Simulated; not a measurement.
**V_O in ZnO (P6_3mc), charge +2**

One charge state (+2) of a vacancy in ZnO (P6_3mc), run in a cell of 72 host atoms with 1 O taken out.

Main program and level: unnamed code; plane-wave PAW DFT, r2SCAN; relaxation and single points of a defect supercell at fixed charge in a uniform background.

**1. Starting point**

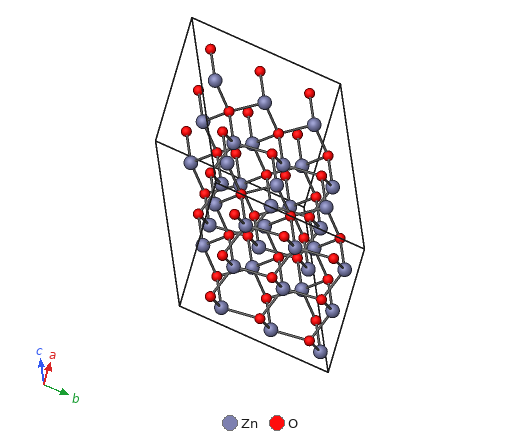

The cell as given, from a free direction (zinc blue, oxygen red). Some periodic images of atoms are drawn too.

The cell holds 71 atoms: 36 Zn and 35 O. Cell: a = 9.559 Å, b = 9.559 Å, c = 10.268 Å, α = 90.0°, β = 90.0°, γ = 120.0°. It derives from ZnO (space group P6_3mc). Nearest the centre at fractional (0.556, 0.444, 0.440): Zn30 at 1.94 Å, Zn61 at 1.94 Å, Zn37 at 1.94 Å, Zn33 at 1.95 Å, O28 at 3.16 Å, O59 at 3.16 Å, O35 at 3.16 Å, O32 at 3.16 Å. The cell carries charge +2.

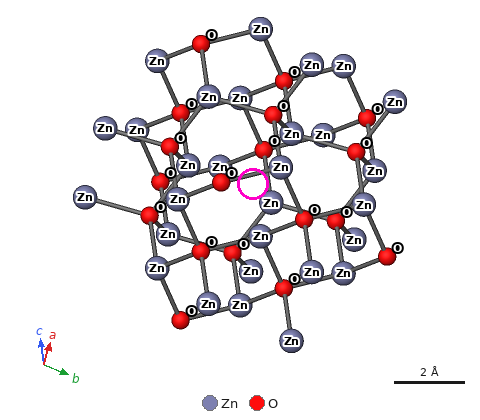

The atoms within 5 Å of the centre. A ring marks the centre wherever it is empty.

Screening for the image-charge correction: ε∞ = (5.30, 5.30, 5.34), ε0 = (10.07, 10.07, 10.93), from a response run on this crystal (DFPT, PBEsol) at that run's own cell.

The relaxed host is scaled by −1.5 % along all axes; the dielectric constants are those of the unstrained host.

The cell's shortest repeat is 9.6 Å.

**2. Geometry, r2SCAN**

Random displacements of about 0.05 Å break the site symmetry at the start, so that the relaxation can reach a distorted minimum if there is one. Forces are taken at one point at (¼, ¼, ¼). The cell holds 2 electrons fewer than the neutral one, with a uniform background that keeps it neutral on the whole.

The input, qp2.relax/input.yaml:

```yaml
crystal:
  lattice:
    - [9.55911618, 0.0, 0.0]
    - [-4.77955809, 8.27843745, 0.0]
    - [0.0, 0.0, 10.26805075]
  atoms:
    - { symbol: Zn, position: [0.22222222, 0.11111111, 0.25020876] }
    - { symbol: Zn, position: [0.11111111, 0.22222222, 0.00020876] }
    - { symbol: O, position: [0.22222222, 0.11111111, 0.43994624] }
    - { symbol: O, position: [0.11111111, 0.22222222, 0.18994624] }
    - { symbol: Zn, position: [0.22222222, 0.11111111, 0.75020876] }
    - { symbol: Zn, position: [0.11111111, 0.22222222, 0.50020876] }
    - { symbol: O, position: [0.22222222, 0.11111111, 0.93994624] }
    - { symbol: O, position: [0.11111111, 0.22222222, 0.68994624] }
    - { symbol: Zn, position: [0.22222222, 0.44444444, 0.25020876] }
    - { symbol: Zn, position: [0.11111111, 0.55555556, 0.00020876] }
    - { symbol: O, position: [0.22222222, 0.44444444, 0.43994624] }
    - { symbol: O, position: [0.11111111, 0.55555556, 0.18994624] }
    - { symbol: Zn, position: [0.22222222, 0.44444444, 0.75020876] }
    - { symbol: Zn, position: [0.11111111, 0.55555556, 0.50020876] }
    - { symbol: O, position: [0.22222222, 0.44444444, 0.93994624] }
    - { symbol: O, position: [0.11111111, 0.55555556, 0.68994624] }
    - { symbol: Zn, position: [0.22222222, 0.77777778, 0.25020876] }
    - { symbol: Zn, position: [0.11111111, 0.88888889, 0.00020876] }
    - { symbol: O, position: [0.22222222, 0.77777778, 0.43994624] }
    - { symbol: O, position: [0.11111111, 0.88888889, 0.18994624] }
    - { symbol: Zn, position: [0.22222222, 0.77777778, 0.75020876] }
    - { symbol: Zn, position: [0.11111111, 0.88888889, 0.50020876] }
    - { symbol: O, position: [0.22222222, 0.77777778, 0.93994624] }
    - { symbol: O, position: [0.11111111, 0.88888889, 0.68994624] }
    - { symbol: Zn, position: [0.55555556, 0.11111111, 0.25020876] }
    - { symbol: Zn, position: [0.44444444, 0.22222222, 0.00020876] }
    - { symbol: O, position: [0.55555556, 0.11111111, 0.43994624] }
    - { symbol: O, position: [0.44444444, 0.22222222, 0.18994624] }
    - { symbol: Zn, position: [0.55555556, 0.11111111, 0.75020876] }
    - { symbol: Zn, position: [0.44444444, 0.22222222, 0.50020876] }
    - { symbol: O, position: [0.55555556, 0.11111111, 0.93994624] }
    - { symbol: O, position: [0.44444444, 0.22222222, 0.68994624] }
    - { symbol: Zn, position: [0.55555556, 0.44444444, 0.25020876] }
    - { symbol: Zn, position: [0.44444444, 0.55555556, 0.00020876] }
    - { symbol: O, position: [0.44444444, 0.55555556, 0.18994624] }
    - { symbol: Zn, position: [0.55555556, 0.44444444, 0.75020876] }
    - { symbol: Zn, position: [0.44444444, 0.55555556, 0.50020876] }
    - { symbol: O, position: [0.55555556, 0.44444444, 0.93994624] }
    - { symbol: O, position: [0.44444444, 0.55555556, 0.68994624] }
    - { symbol: Zn, position: [0.55555556, 0.77777778, 0.25020876] }
    - { symbol: Zn, position: [0.44444444, 0.88888889, 0.00020876] }
    - { symbol: O, position: [0.55555556, 0.77777778, 0.43994624] }
    - { symbol: O, position: [0.44444444, 0.88888889, 0.18994624] }
    - { symbol: Zn, position: [0.55555556, 0.77777778, 0.75020876] }
    - { symbol: Zn, position: [0.44444444, 0.88888889, 0.50020876] }
    - { symbol: O, position: [0.55555556, 0.77777778, 0.93994624] }
    - { symbol: O, position: [0.44444444, 0.88888889, 0.68994624] }
    - { symbol: Zn, position: [0.88888889, 0.11111111, 0.25020876] }
    - { symbol: Zn, position: [0.77777778, 0.22222222, 0.00020876] }
    - { symbol: O, position: [0.88888889, 0.11111111, 0.43994624] }
    - { symbol: O, position: [0.77777778, 0.22222222, 0.18994624] }
    - { symbol: Zn, position: [0.88888889, 0.11111111, 0.75020876] }
    - { symbol: Zn, position: [0.77777778, 0.22222222, 0.50020876] }
    - { symbol: O, position: [0.88888889, 0.11111111, 0.93994624] }
    - { symbol: O, position: [0.77777778, 0.22222222, 0.68994624] }
    - { symbol: Zn, position: [0.88888889, 0.44444444, 0.25020876] }
    - { symbol: Zn, position: [0.77777778, 0.55555556, 0.00020876] }
    - { symbol: O, position: [0.88888889, 0.44444444, 0.43994624] }
    - { symbol: O, position: [0.77777778, 0.55555556, 0.18994624] }
    - { symbol: Zn, position: [0.88888889, 0.44444444, 0.75020876] }
    - { symbol: Zn, position: [0.77777778, 0.55555556, 0.50020876] }
    - { symbol: O, position: [0.88888889, 0.44444444, 0.93994624] }
    - { symbol: O, position: [0.77777778, 0.55555556, 0.68994624] }
    - { symbol: Zn, position: [0.88888889, 0.77777778, 0.25020876] }
    - { symbol: Zn, position: [0.77777778, 0.88888889, 0.00020876] }
    - { symbol: O, position: [0.88888889, 0.77777778, 0.43994624] }
    - { symbol: O, position: [0.77777778, 0.88888889, 0.18994624] }
    - { symbol: Zn, position: [0.88888889, 0.77777778, 0.75020876] }
    - { symbol: Zn, position: [0.77777778, 0.88888889, 0.50020876] }
    - { symbol: O, position: [0.88888889, 0.77777778, 0.93994624] }
    - { symbol: O, position: [0.77777778, 0.88888889, 0.68994624] }
  host:
    repeats: [3, 3, 2]
    atoms:
      - { symbol: Zn, position: [0.66666667, 0.33333333, 0.50041752] }
      - { symbol: Zn, position: [0.33333333, 0.66666667, 0.00041752] }
      - { symbol: O, position: [0.66666667, 0.33333333, 0.87989248] }
      - { symbol: O, position: [0.33333333, 0.66666667, 0.37989248] }
total_charge: 2
basis:
  ecutwfc: 500
  xc_grid: 2
hamiltonian:
  xc: r2scan
  pseudopotentials: { kind: paw, paw: { folder: soft_1 } }
kpoints:
  mp_grid: { grid: [1, 1, 1], shift: [0.25, 0.25, 0.25] }
scf:
  occupations: { method: fixed }
  max_iter: 60
output:
  forces: true
  charged_corrections:
    epsilon: [5.3, 5.3, 5.34]
    static_epsilon: [10.07, 10.07, 10.93]
    defect_position: [0.555556, 0.444444, 0.439946]
relax:
  f_tol: 0.02
  max_steps: 80
  random_displacement: { amplitude: 0.05, seed: 4401 }
checkpoint:
  write: "../qp2.relax.run"
  compress: false
  write_wavefunctions: true
  write_every: 100000
```

Launch:

```
dft run input.yaml --threads 4 --pin off --max-ram 15073MiB --backend cpu --events-out ev --progress --plain --runs-dir out
```

Numbers of over 12 decimals in the logs are rounded to 6 here.

What it wrote:

```text
[... repeated set-up lines and file paths are left out, and long positions are rounded to six places ...]
Engine: dft, aarch64-unknown-linux-gnu
Pseudopotentials: kind: paw
Pseudopotential: Zn, paw, valence charge 12, recommended cutoff 500 eV (meta_gga), soft_1/Zn.paw
Pseudopotential: O, paw, valence charge 6, recommended cutoff 500 eV (meta_gga), soft_1/O.paw
Functional definition: r2SCAN
  parameter k0 = 0.174
  parameter k1 = 0.065
  parameter a1 = 4.9479
  exchange = r2scan_x(k0 = k0, k1 = k1, a1 = a1)
  correlation = r2scan_c
Crystal: 71 atoms, lattice volume = 812.558 Å³
Basis set: ecut = 500 eV, 20719 PW (Γ), exchange–correlation on 144×144×150 points (8 copies of the dense FFT grid, shifted against one another)
Bands: 391, of which v1, the nominal top of the filled ones, is band 320 counted from 1 (319 counted from 0)
Symmetry: 1 space group operations
k-points: 1
Non-local potential: Zn, projectors of the file, l = 0: 2, l = 1: 2, l = 2: 3, l = 3: 1
Non-local potential: O, projectors of the file, l = 0: 2, l = 1: 2, l = 2: 1
PAW form: soft (Blöchl's): semilocal exchange-correlation on the pseudo side does not see the compensation charge
PAW frozen core: Zn, regenerated for the run's functional (the file was generated under x = pbe(κ = 0.804, μ = 0.219515), c = pbe(β = 0.066725))
PAW frozen core: O, regenerated for the run's functional (the file was generated under x = pbe(κ = 0.804, μ = 0.219515), c = pbe(β = 0.066725))
PAW one-centre angular grid: Zn, 590 points (default); XC on 160 Gauss nodes
PAW one-centre angular grid: O, 302 points (default); XC on 160 Gauss nodes
Initial density: superposition of atomic densities (chi_scale 0.1, normalization cell, long waves kept (reshape's long-wave potential 0.43 eV rms))
Initial wavefunctions: pseudopotential atomic-orbital guess
Functional: x = r2scan, c = r2scan; τ floored in thin density (d = 2e-4 eV/Å³)
SCF iter   1: F=—  HF=-139684.890539 eV  |F-HF|=—  |Δ(HF+E_count)|=         —  Δρ=1.39e-1  dr2=8.30e1  dr2_τ=1.75e0  ethr=3.10e-3  ⟨swp⟩=5.0  Hψ=1427  notcnv=0  defer=69
preconditioner: auto → Resta (q_TF=auto, 2.622 Å⁻¹)  ε∞=5.7  [insulator: Δε(μ)=0.816 eV  Ē_g=15.146 eV  n_scr=236 (ndim 8)  ℏωp=33.0 eV  f_vac=0.000  ε∞_Penn≈5.7]
SCF iter   2: F=—  HF=-139662.159490 eV  |F-HF|=—  |Δ(HF+E_count)|=    2.27e1  Δρ=3.19e-2  dr2=7.06e0  dr2_τ=3.43e-1  ethr=3.10e-3  ⟨swp⟩=3.0  Hψ=718  notcnv=0  defer=69
SCF iter   3: F=—  HF=-139661.136661 eV  |F-HF|=—  |Δ(HF+E_count)|=    1.02e0  Δρ=2.27e-2  dr2=3.45e0  dr2_τ=6.57e-2  ethr=1.10e-3  ⟨swp⟩=2.0  Hψ=714  notcnv=0  defer=69
SCF iter   4: F=—  HF=-139661.193173 eV  |F-HF|=—  |Δ(HF+E_count)|=   5.65e-2  Δρ=9.67e-3  dr2=3.65e-1  dr2_τ=1.27e-2  ethr=5.39e-4  ⟨swp⟩=2.0  Hψ=611  notcnv=0  defer=69
SCF iter   5: F=—  HF=-139661.489727 eV  |F-HF|=—  |Δ(HF+E_count)|=   2.97e-1  Δρ=4.75e-3  dr2=1.78e-1  dr2_τ=5.85e-3  ethr=5.70e-5  ⟨swp⟩=3.0  Hψ=716  notcnv=0  defer=69
SCF iter   6: F=—  HF=-139661.439630 eV  |F-HF|=—  |Δ(HF+E_count)|=   5.01e-2  Δρ=2.15e-3  dr2=2.55e-2  dr2_τ=1.52e-4  ethr=2.78e-5  ⟨swp⟩=3.0  Hψ=625  notcnv=0  defer=69
SCF iter   7: F=—  HF=-139661.440410 eV  |F-HF|=—  |Δ(HF+E_count)|=   7.80e-4  Δρ=7.21e-4  dr2=2.33e-3  dr2_τ=1.54e-4  ethr=3.99e-6  ⟨swp⟩=3.0  Hψ=610  notcnv=0  defer=69
SCF iter   8: F=—  HF=-139661.441095 eV  |F-HF|=—  |Δ(HF+E_count)|=   6.85e-4  Δρ=2.64e-4  dr2=3.68e-4  dr2_τ=2.03e-5  ethr=3.65e-7  ⟨swp⟩=2.0  Hψ=678  notcnv=0  defer=69
SCF iter   9: F=—  HF=-139661.441121 eV  |F-HF|=—  |Δ(HF+E_count)|=   2.60e-5  Δρ=1.30e-4  dr2=1.06e-4  dr2_τ=4.93e-6  ethr=5.75e-8  ⟨swp⟩=2.0  Hψ=644  notcnv=0  defer=69
SCF iter  10: F=—  HF=-139661.441113 eV  |F-HF|=—  |Δ(HF+E_count)|=   7.93e-6  Δρ=4.74e-5  dr2=1.45e-5  dr2_τ=7.73e-7  ethr=1.65e-8  ⟨swp⟩=2.0  Hψ=644  notcnv=0  defer=69
SCF iter  11: F=-139661.441109 eV  HF=-139661.441111 eV  |F-HF|=1.35e-6  |Δ(HF+E_count)|=   2.12e-6  Δρ=2.40e-5  dr2=2.51e-6  dr2_τ=9.57e-8  ethr=1.56e-9  ⟨swp⟩=4.0  Hψ=1176  notcnv=0
SCF 1 converged in 11 iterations: F = -139661.441109 eV  dr2 = 2.51e-6
  greatest PAW one-centre occupation: 0.988 electrons in one spin orbital (limit 2), on the Zn atom at site 60 (counted from 0), in its partial waves of l = 2
relax step   1: F+E_penalty+E_count = -139661.44110936 eV  Δ(F+E_penalty+E_count) = +0.000e0 eV  max|allowed force component| = 1.688e0 eV/Å  Δτ_max = 0.0000 Å  (11 SCF iters, dr2 threshold 1.00e-5 eV, accepted)
[... the SCF cycles and remarks between the steps are left out from here to the last step ...]
relax step   2: F+E_penalty+E_count = -139662.63677656 eV  Δ(F+E_penalty+E_count) = -1.196e0 eV  max|allowed force component| = 1.197e0 eV/Å  Δτ_max = 0.0833 Å  (7 SCF iters, dr2 threshold 1.00e-4 eV, accepted)
relax step   3: F+E_penalty+E_count = -139663.72334015 eV  Δ(F+E_penalty+E_count) = -1.087e0 eV  max|allowed force component| = 5.409e-1 eV/Å  Δτ_max = 0.1933 Å  (7 SCF iters, dr2 threshold 8.95e-5 eV, accepted)
relax step   4: F+E_penalty+E_count = -139663.81634835 eV  Δ(F+E_penalty+E_count) = -9.301e-2 eV  max|allowed force component| = 1.457e-1 eV/Å  Δτ_max = 0.2000 Å  (6 SCF iters, dr2 threshold 5.98e-5 eV, accepted)
relax step   5: F+E_penalty+E_count = -139663.82183608 eV  Δ(F+E_penalty+E_count) = -5.488e-3 eV  max|allowed force component| = 1.390e-1 eV/Å  Δτ_max = 0.0498 Å  (7 SCF iters, dr2 threshold 1.54e-6 eV, accepted)
relax step   6: F+E_penalty+E_count = -139663.82840531 eV  Δ(F+E_penalty+E_count) = -6.569e-3 eV  max|allowed force component| = 8.733e-3 eV/Å  Δτ_max = 0.0198 Å  (7 SCF iters, dr2 threshold 1.40e-6 eV, accepted)
iter 1 solved again at ethr=2.21e-11 eV; its pass at ethr=3.10e-3 eV (dr2=1.41e-7 eV) is discarded
SCF iter   1: F=—  HF=-139663.828405 eV  |F-HF|=—  |Δ(HF+E_count)|=         —  Δρ=3.22e-6  dr2=1.41e-7  dr2_τ=5.10e-9  ethr=2.21e-11  ⟨swp⟩=1.0  Hψ=991  notcnv=0  defer=64
SCF iter   2: F=-139663.828405 eV  HF=-139663.828405 eV  |F-HF|=2.58e-8  |Δ(HF+E_count)|=  1.46e-10  Δρ=1.89e-6  dr2=6.80e-8  dr2_τ=1.02e-9  ethr=1.56e-11  ⟨swp⟩=2.0  Hψ=1250  notcnv=0
SCF 7 converged in 2 iterations: F = -139663.828405 eV  dr2 = 6.80e-8
relax step   7: F+E_penalty+E_count = -139663.82840534 eV  Δ(F+E_penalty+E_count) = -3.117e-8 eV  max|allowed force component| = 8.733e-3 eV/Å  Δτ_max = 0.0000 Å  (2 SCF iters, accepted)
NSCF: frozen V_eff on 1 k-points
the band table was solved once a step of the walk had ended and its energy, with any forces and stress, was formed, with the checks that follow a solve (1505 applications of the Hamiltonian). They found nothing against the state; [...]
iter 1 solved again at ethr=1.06e-11 eV; its pass at ethr=3.10e-3 eV (dr2=6.80e-8 eV) is discarded
SCF iter   1: F=—  HF=-139663.828405 eV  |F-HF|=—  |Δ(HF+E_count)|=         —  Δρ=1.89e-6  dr2=6.80e-8  dr2_τ=1.02e-9  ethr=1.06e-11  ⟨swp⟩=1.0  Hψ=1086  notcnv=0
SCF iter   2: F=-139663.828405 eV  HF=-139663.828405 eV  |F-HF|=1.51e-8  |Δ(HF+E_count)|=  8.15e-10  Δρ=1.29e-6  dr2=3.72e-8  dr2_τ=2.99e-10  ethr=1.06e-11  ⟨swp⟩=3.0  Hψ=994  notcnv=0
SCF 8 converged in 2 iterations: F = -139663.828405 eV  dr2 = 3.72e-8
NSCF: frozen V_eff on 1 k-points
the band table was solved once a step of the walk had ended and its energy, with any forces and stress, was formed, with the checks that follow a solve (1121 applications of the Hamiltonian). They found nothing against the state; [...]
SCF converged after 2 iterations
Free energy (F): -139663.828405 eV
Harris-Foulkes:  -139663.828405 eV  (|F-HF|=1.51e-8)
Internal energy: -139663.828405 eV  (E = F + TS)
E sigma→0 (E₀):  -139663.828405 eV
Fermi energy:    7.369350 eV
--- Per-component energies (eV) ---
  E_band       = 1133.912249
  E_kinetic    = 11203.033242
  E_local      = -79957.622749  (includes V_loc(G=0)·N_el)
  E_nonlocal   = 31746.189816
  E_hartree    = 30307.872321
  E_xc         = -4974.298243
  E_vxc        = -5383.159544  (∫ρ·V_xc dr)
  E_paw        = -74833.450115  (= ΣΔE_a)
  E_vpaw       = -17405.982841  (= ΣTr[D̂ρ^β])
  E_aug_tail   = 0.011851  (compensation charges beyond the density's cutoff)
  E_vtau       = 315.703807  (kinetic-family band-sum trace: ∫τ·v_τ [+ j·A + Jᵃ·Aᵃ] dr)
  E_ewald      = -53147.872383
  E_core_change = -7.692147  (= ΣΔE_core)
  E_smearing   = -0.000000  (= −TS)
  E_closure    = -0.000000  (closes the sum)
  E_deformation_potential = 29.325616  (in the stress; not in F)
  Σ components = -139663.828405   (vs F -139663.828405, Δ=0.00e0)
--- Forces (eV/Å), atoms counted from 1 ---
  atom   1  Zn    -0.00349441    -0.00423861    -0.00795166
  atom   2  Zn    -0.00141307    -0.00083371    -0.00433522
  [... 25 atoms left out ...]
  atom  28  O      0.00051183     0.00210808    -0.00135167
  [... 1 atom left out ...]
  atom  30  Zn     0.00101348     0.00058835     0.00263898
  [... 1 atom left out ...]
  atom  32  O     -0.00102135    -0.00057747    -0.00141522
  atom  33  Zn    -0.00162372     0.00191804    -0.00825380
  [... 1 atom left out ...]
  atom  35  O      0.00384818    -0.00295226    -0.00147222
  [... 1 atom left out ...]
  atom  37  Zn     0.00144413    -0.00112332     0.00356563
  [... 1 atom left out ...]
  atom  39  O      0.00221652    -0.00065101    -0.00206998
  [... 19 atoms left out ...]
  atom  59  O     -0.00281677    -0.00089759    -0.00161935
  [... 1 atom left out ...]
  atom  61  Zn    -0.00223039    -0.00108522     0.00546555
  [... 1 atom left out ...]
  atom  63  O      0.00118149     0.00110521    -0.00413310
  [... 8 atoms left out ...]
  max |Σ_I F_I| component: 9.66e-3 eV/Å
--- Charged-cell corrections in eV (Makov–Payne, q = +2.000 e, ε = [10.070, 10.070, 10.930]) ---
  F (periodic)     = -139663.828405  (uncorrected; the corrections below are reported, never added to it)
  E_corr1          = +0.849995  (monopole, q²α_M/2ε̄L, of the cell on which ε is isotropic)
  F Makov-Payne    = -139662.978410  (F + E_corr1; no measured alignment; for a localised charge, not one spread in a band: unchecked)
  no potential alignment in this run, which stands beside a crystal: run the host's input off dft write-host-input, and read the two finished runs by dft place-levels (neither reads a slab, a wire or a sheet, whose cell leaves a vacuum)
--- Band table (eV) ---
  k-point 0: bands = ["-11.9592", "-11.8529", "-11.8320", "-11.7484", [... 383 left out ...] "18.3112", "18.3819", "18.5143", "18.6342"]
--- Relaxed structure (7 steps of the walk, 7 accepted, 0 SCFs on fresh bases) ---
  F+E_penalty+E_count = -139663.82840534 eV   max|allowed force component| = 8.733e-3 eV/Å
  atoms:
    - { symbol: Zn, position: [0.219111, 0.109158, 0.247378] }
    - { symbol: Zn, position: [0.109183, 0.221310, -0.000233] }
    [... 25 atoms left out ...]
    - { symbol: O, position: [0.443425, 0.219655, 0.193821] }
    [... 1 atom left out ...]
    - { symbol: Zn, position: [0.425454, 0.185047, 0.512162] }
    [... 1 atom left out ...]
    - { symbol: O, position: [0.445765, 0.224116, 0.692079] }
    - { symbol: Zn, position: [0.555670, 0.443659, 0.214742] }
    [... 1 atom left out ...]
    - { symbol: O, position: [0.443735, 0.555738, 0.193821] }
    [... 1 atom left out ...]
    - { symbol: Zn, position: [0.425366, 0.574078, 0.512548] }
    [... 1 atom left out ...]
    - { symbol: O, position: [0.445774, 0.553730, 0.692126] }
    [... 19 atoms left out ...]
    - { symbol: O, position: [0.779716, 0.555845, 0.193917] }
    [... 1 atom left out ...]
    - { symbol: Zn, position: [0.814392, 0.573899, 0.512163] }
    [... 1 atom left out ...]
    - { symbol: O, position: [0.775450, 0.553725, 0.692116] }
    [... 8 atoms left out ...]
```

The job ended after 4.3 min (4 threads of Arm Neoverse V2, shared host; peak memory 2.7 GiB; 17 min of CPU time).

(Part 1 of 2 ends here.)

[Logs are printed without paths, hosts, clocks, repeated set-up lines and the standing remarks that a program may print on its own settings, such as how far it seeks lower states.]

[Hosts, paths, dates, database ids (printed as entryN), source tags and the programs' standing remarks are cut or masked in the printed files.]

[A defect's name tells the site on which it was built; relaxed atoms can leave that site.]

[For some hosts the program warned that the k-mesh of the response run may be too coarse for force constants and the static dielectric constant; such warnings are not shown here.]
